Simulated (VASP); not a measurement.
**Geometry relaxation, with input and output: Ta (part 1 of 2)**

Ta (Fm-3m, 1 atom in the cell), computed with Kohn-Sham DFT of a periodic cell, PBEsol, VASP PAW PBE potentials, recommended, no spin polarisation (VASP 6.6.1).

The structure derives from an entry of the Crystallography Open Database.

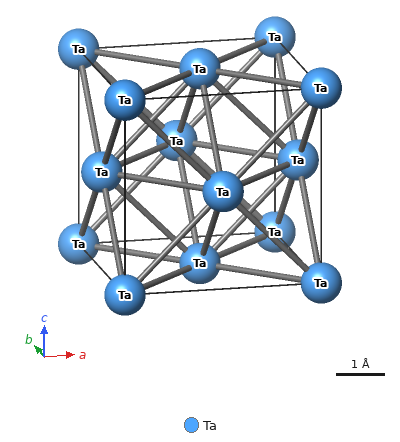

*The starting structure (ball-and-stick view of the cell 4 times as large as that of the calculation, set on its symmetry axes, seen slightly off an axis).*

Near neighbours in the crystal (not all of them lie inside the picture): Ta has 12 Ta at 2.98 Å.

### INCAR
```
ALGO = Normal ; EDIFF = 1E-6
EDIFFG = -0.005 ; ENCUT = 600
GGA = PS ; IBRION = 2
ISIF = 3 ; ISMEAR = 0
LASPH = T ; LCHARG = F
LREAL = F ; LWAVE = F
NELM = 100 ; NSW = 100
PREC = Accurate ; SIGMA = 0.1
```

### KPOINTS
```
k-points
0
Gamma
  18 18 18
```

### POSCAR
```
Ta
1.0
    0.0000000000     -2.1100000000     -2.1100000000
    2.1100000000      0.0000000000     -2.1100000000
    2.1100000000     -2.1100000000      0.0000000000
Ta
1
Direct
    0.0000000000      0.0000000000      0.0000000000
```

Run on 1 thread of Intel Xeon (Sapphire Rapids), 64 GiB of memory available, shared host.

Run as:
```bash
cat potpaw_PBE.64/Ta_pv/POTCAR > POTCAR
mpirun -np 1 vasp_std > vasp.out
```

### OSZICAR
```
N       E                     dE             d eps       ncg     rms          rms(c)
DAV:   1     0.519998425866E+02    0.52000E+02   -0.70885E+03  3510   0.130E+03
DAV:   2    -0.120156116723E+02   -0.64015E+02   -0.63241E+02  4501   0.263E+02
DAV:   3    -0.128401708503E+02   -0.82456E+00   -0.79047E+00  4353   0.290E+01
DAV:   4    -0.128462436060E+02   -0.60728E-02   -0.60517E-02  4147   0.189E+00
DAV:   5    -0.128462847028E+02   -0.41097E-04   -0.41094E-04  4032   0.126E-01    0.125E+01
DAV:   6    -0.124133184877E+02    0.43297E+00   -0.49730E-01  3650   0.825E+00    0.588E+00
DAV:   7    -0.122800159652E+02    0.13330E+00   -0.40177E-01  3722   0.693E+00    0.337E-01
DAV:   8    -0.122777970391E+02    0.22189E-02   -0.37668E-03  3737   0.845E-01    0.111E-01
DAV:   9    -0.122777539107E+02    0.43128E-04   -0.14483E-04  3881   0.130E-01    0.267E-02
DAV:  10    -0.122777518947E+02    0.20160E-05   -0.35688E-06  3859   0.256E-02    0.785E-03
DAV:  11    -0.122777524295E+02   -0.53483E-06   -0.21040E-07  1876   0.692E-03
   1 F= -.12277752E+02 E0= -.12274324E+02  d E =-.122778E+02
       N       E                     dE             d eps       ncg     rms          rms(c)
DAV:   1    -0.128717252131E+02   -0.59397E+00   -0.20883E+01  3555   0.654E+01    0.741E+00
DAV:   2    -0.123521641663E+02    0.51956E+00   -0.67960E-01  3568   0.111E+01    0.254E+00
DAV:   3    -0.122262329424E+02    0.12593E+00   -0.40430E-01  3701   0.810E+00    0.107E+00
DAV:   4    -0.122283758302E+02   -0.21429E-02   -0.49006E-03  3917   0.809E-01    0.122E-01
DAV:   5    -0.122282764453E+02    0.99385E-04   -0.72880E-04  3766   0.339E-01    0.547E-02
DAV:   6    -0.122282751376E+02    0.13077E-05   -0.11522E-05  3705   0.444E-02    0.854E-03
DAV:   7    -0.122282751247E+02    0.12940E-07   -0.17458E-07  2017   0.480E-03
   2 F= -.12228275E+02 E0= -.12225391E+02  d E =0.494773E-01
       N       E                     dE             d eps       ncg     rms          rms(c)
DAV:   1    -0.126075538314E+02   -0.37928E+00   -0.11093E+01  3560   0.502E+01    0.503E+00
DAV:   2    -0.123446261642E+02    0.26293E+00   -0.38743E-01  3570   0.766E+00    0.172E+00
DAV:   3    -0.122875732973E+02    0.57053E-01   -0.19401E-01  3670   0.527E+00    0.599E-01
DAV:   4    -0.122886101308E+02   -0.10368E-02   -0.22633E-03  3861   0.538E-01    0.663E-02
DAV:   5    -0.122886232358E+02   -0.13105E-04   -0.13552E-04  3893   0.136E-01    0.366E-02
DAV:   6    -0.122886229216E+02    0.31419E-06   -0.26937E-06  3667   0.208E-02
   3 F= -.12288623E+02 E0= -.12285146E+02  d E =-.108705E-01
       N       E                     dE             d eps       ncg     rms          rms(c)
DAV:   1    -0.122886592646E+02   -0.36029E-04   -0.10174E-03  3565   0.468E-01    0.484E-02
DAV:   2    -0.122886342672E+02    0.24997E-04   -0.35122E-05  3573   0.751E-02    0.164E-02
DAV:   3    -0.122886289564E+02    0.53108E-05   -0.18556E-05  3698   0.523E-02    0.631E-03
DAV:   4    -0.122886293675E+02   -0.41116E-06   -0.19381E-07  1791   0.530E-03
   4 F= -.12288629E+02 E0= -.12285153E+02  d E =-.108769E-01
```

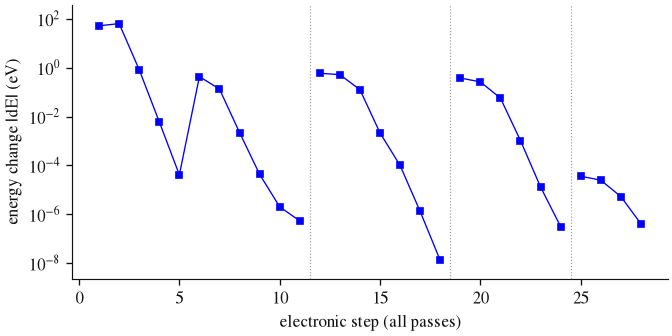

*Convergence of the self-consistent field: energy change |dE| against the electronic step. Each stretch between dotted lines is the SCF of one geometry step of a relaxation.*

The 4 ionic steps take 4 to 11 electronic steps each. The density is held fixed in the first few steps, and dE rises again when its update begins.

### Parts of OUTCAR
```
EDIFF = 1E-6
   EDIFFG = -0.005
   ENCUT = 600
   GGA = PS
   IBRION = 2
   ISIF = 3
   ISMEAR = 0
   LASPH = T
   LREAL = F
   NELM = 100
   NSW = 100
   PREC = Accurate

 ion  position               nearest neighbor table
   1  0.000  0.000  0.000-

  LATTYP: Found a face centered cubic cell.
 ALAT       =     4.2200000000

  Lattice vectors:

 A1 = (   0.0000000000,  -2.1100000000,  -2.1100000000)
 A2 = (   2.1100000000,   0.0000000000,  -2.1100000000)
 A3 = (   2.1100000000,  -2.1100000000,   0.0000000000)

Analysis of symmetry for initial positions (statically):
=====================================================================
 Subroutine PRICEL returns:
 Original cell was already a primitive cell.

 Routine SETGRP: Setting up the symmetry group for a
 face centered cubic supercell.

 Subroutine GETGRP returns: Found 48 space group operations
 (whereof 48 operations were pure point group operations)
 out of a pool of 48 trial point group operations.

The static configuration has the point symmetry O_h .

Analysis of symmetry for dynamics (positions and initial velocities):
=====================================================================
 Subroutine PRICEL returns:
 Original cell was already a primitive cell.

 Routine SETGRP: Setting up the symmetry group for a
 face centered cubic supercell.

 Subroutine GETGRP returns: Found 48 space group operations
 (whereof 48 operations were pure point group operations)
 out of a pool of 48 trial point group operations.

The dynamic configuration has the point symmetry O_h .

 Subroutine INISYM returns: Found 48 space group operations
 (whereof 48 operations are pure point group operations),
 and found     1 'primitive' translations

----------------------------------------------------------------------------------------

                                     Primitive cell

  volume of cell :      18.7879

  direct lattice vectors                    reciprocal lattice vectors
     0.000000000 -2.110000000 -2.110000000    -0.236966825 -0.236966825 -0.236966825
     2.110000000  0.000000000 -2.110000000     0.236966825  0.236966825 -0.236966825
     2.110000000 -2.110000000  0.000000000     0.236966825 -0.236966825  0.236966825

  length of vectors
     2.983990617  2.983990617  2.983990617     0.410438580  0.410438580  0.410438580

  position of ions in fractional coordinates (direct lattice)
     0.000000000  0.000000000  0.000000000

  ion indices of the primitive-cell ions
   primitive index   ion index
                 1           1

----------------------------------------------------------------------------------------

 KPOINTS: k-points

Automatic generation of k-mesh.
 Grid dimensions read from file:
 generate k-points for:   18   18   18

 Generating k-lattice:

  Cartesian coordinates                     Fractional coordinates (reciprocal lattice)
    -0.013164824 -0.013164824 -0.013164824     0.055555556  0.000000000  0.000000000
     0.013164824  0.013164824 -0.013164824     0.000000000  0.055555556  0.000000000
     0.013164824 -0.013164824  0.013164824     0.000000000  0.000000000  0.055555556

  Length of vectors
     0.022802143  0.022802143  0.022802143

  Shift w.r.t. Gamma in fractional coordinates (k-lattice)
     0.000000000  0.000000000  0.000000000

 Subroutine IBZKPT returns following result:
 ===========================================

 Found    195 irreducible k-points:

 Following reciprocal coordinates:
            Coordinates               Weight
  0.000000  0.000000  0.000000      1.000000
  0.055556  0.000000  0.000000      8.000000
  0.111111  0.000000  0.000000      8.000000
  0.166667  0.000000  0.000000      8.000000
  0.222222  0.000000  0.000000      8.000000
  0.277778  0.000000  0.000000      8.000000
  0.333333  0.000000  0.000000      8.000000
  0.388889  0.000000  0.000000      8.000000
  0.444444  0.000000  0.000000      8.000000
  0.500000  0.000000  0.000000      4.000000
  0.055556  0.055556  0.000000      6.000000
  0.111111  0.055556  0.000000     24.000000
  0.166667  0.055556  0.000000     24.000000
  0.222222  0.055556  0.000000     24.000000
  0.277778  0.055556  0.000000     24.000000
  0.333333  0.055556  0.000000     24.000000
  0.388889  0.055556  0.000000     24.000000
  0.444444  0.055556  0.000000     24.000000
  0.500000  0.055556  0.000000     24.000000
 -0.444444  0.055556  0.000000     24.000000
 -0.388889  0.055556  0.000000     24.000000
 -0.333333  0.055556  0.000000     24.000000
 -0.277778  0.055556  0.000000     24.000000
 -0.222222  0.055556  0.000000     24.000000
 [... further k-points ...]
   k-points           NKPTS =    195   k-points in BZ     NKDIM =    195   number of bands    NBANDS=      9
   number of dos      NEDOS =    301   number of ions     NIONS =      1
   total plane-waves  NPLWV =  13824
   dimension x,y,z NGX =    24 NGY =   24 NGZ =   24
   dimension x,y,z NGXF=    48 NGYF=   48 NGZF=   48
   ions per type =               1
   NGX,Y,Z   is equivalent  to a cutoff of  13.37, 13.37, 13.37 a.u.
   NGXF,Y,Z  is equivalent  to a cutoff of  26.74, 26.74, 26.74 a.u.
 SYSTEM =  unknown system
   PREC   = accura    normal or accurate (medium, high low for compatibility)
   ISTART =      0    job   : 0-new  1-cont  2-samecut
   ICHARG =      2    charge: 1-file 2-atom 10-const
   ISPIN  =      1    spin polarized calculation?
   LNONCOLLINEAR =      F non collinear calculations
   LSORBIT =      F    spin-orbit coupling
   LASPH  =      T    aspherical Exc in radial PAW
   ENCUT  =  600.0 eV  44.10 Ry    6.64 a.u.   5.96  5.96  5.96*2*pi/ulx,y,z
   NELM   =    100;   NELMIN=  2; NELMDL= -5     # of ELM steps
   EDIFF  = 0.1E-05   stopping-criterion for ELM
   LREAL  =      F    real-space projection
   EDIFFG = -.5E-02   stopping-criterion for IOM
   NSW    =    100    number of steps for IOM
   IBRION =      2    ionic relax: 0-MD 1-quasi-New 2-CG
   NFREE  =      1    steps in history (QN), initial steepest desc. (CG)
   ISIF   =      3    stress and relaxation
   ISYM   =      2    0-nonsym 1-usesym 2-fastsym
   POTIM  = 0.5000    time-step for ionic-motion
   TEBEG  =    0.0;   TEEND  =   0.0 temperature during run
   PSTRESS=    0.0 pullay stress
   NELECT =      11.0000    total number of electrons
   NUPDOWN=      -1.0000    fix difference up-down
   EMIN   =  10.00;   EMAX   =-10.00  energy-range for DOS
   EFERMI =   0.00;   METHOD = LEGACY
   ISMEAR =     0;   SIGMA  =   0.10  broadening in eV -4-tet -1-fermi 0-gaus
   EFERMI_NEDOS =   21; number of points for ismear=-14 and -15
   IALGO  =     38    algorithm
   IMIX   =      4    mixing-type and parameters
     AMIX     =   0.40;   BMIX     =  1.00
     AMIX_MAG =   1.60;   BMIX_MAG =  1.00
  volume/ion in A,a.u.               =      18.79       126.79
  Fermi-wavevector in a.u.,A,eV,Ry     =   1.369556  2.588086 25.520242  1.875685
  Thomas-Fermi vector in A             =   2.495421
   LORBIT       =      0    0 simple, 1 ext, 2 COOP (PROOUT), +10 PAW based schemes
   GGA     = PS    functional components
   LHFCALC =     F    Hartree Fock is set to
   AEXX    =    0.0000 exact exchange contribution
   IVDW    =     0    specifies the selected vdW correction
   LEPSILON=     F    determine dielectric tensor
   LRPA    =     F    only Hartree local field effects (RPA)
 conjugate gradient relaxation of ions
 non-spin polarized calculation
 Gauss-broadening in eV      SIGMA  =   0.10
  energy-cutoff  :      600.00
  volume of cell :       18.79
 maximum number of plane-waves:       640
   NGX = 11   NGY = 11   NGZ = 11

--------------------------------------- Ionic step        1  -------------------------------------------

 number of electron      11.0000001 magnetization

 Free energy of the ion-electron system (eV)
  ---------------------------------------------------
  ext. energy  EPLUGINS =         0.00000000
  ---------------------------------------------------
  free energy    TOTEN  =       -12.27775243 eV

  energy without entropy =      -12.27089575  energy(sigma->0) =      -12.27432409

------------------------ aborting loop because EDIFF is reached ----------------------------------------
```

Time and hardware: the PBEsol cell relaxation behind this took 28 s on one MPI rank of Intel Xeon Platinum 8488C (Sapphire Rapids). The machine was shared, so the time is rough.
